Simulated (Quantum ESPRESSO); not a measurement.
# Infrared spectrum of KTaO₃ from first principles

KTaO₃ (space group Pm3̄m, No. 221); a = 3.939 Å. The modes were computed with LDA in Quantum ESPRESSO (a plane-wave cutoff of 1252 eV and 8 × 8 × 8 k-points), at the computed lattice constants. Each line is drawn with a width of 12 cm⁻¹, chosen for the plot; the lines are those of transverse modes, and the longitudinal ones of polar modes lie higher.

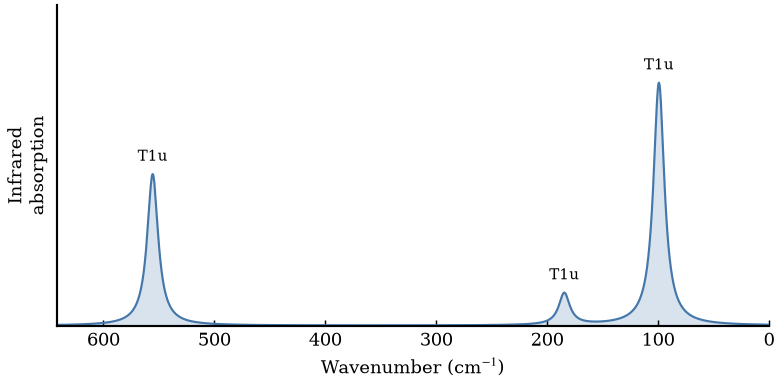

Of the 15 modes at the zone centre three are acoustic. The other 12 lie at four frequencies. The strongest infrared line is the T1u one at 99.3 cm⁻¹.

| frequency (cm⁻¹) | modes | symmetry | infrared (strongest = 100) |
| --- | --- | --- | --- |
| 99.3 | 3 | T1u | 100 |
| 184.6 | 3 | T1u | 13 |
| 251.1 | 3 | T2u | 0 |
| 555.6 | 3 | T1u | 62 |

The lowest polar modes of KTaO₃ at the zone centre depend strongly on volume, functional and k-points, so their values here are no measure of the real ones.

Measured cost of this study's runs, whether or not they are used above (LDA, KTaO3, 5 atoms, k-mesh 8×8×8, cutoff 92 Ry), on shared hosts:

| program | run | hardware | wall time |
| --- | --- | --- | --- |
| Quantum ESPRESSO's pw.x | SCF | 8 MPI ranks of Arm Neoverse V2 | 16 s |
| Quantum ESPRESSO's ph.x | phonons by linear response | 8 MPI ranks of Arm Neoverse V2 | 9.2 min |
| Quantum ESPRESSO's dynmat.x | zone-centre modes, IR and Raman | 1 thread of Arm Neoverse V2 | 0.47 s |

Each time is that of one step. Some steps read the files of earlier runs, which need not all be listed here.

[This study's Quantum ESPRESSO runs used version 7.5.]
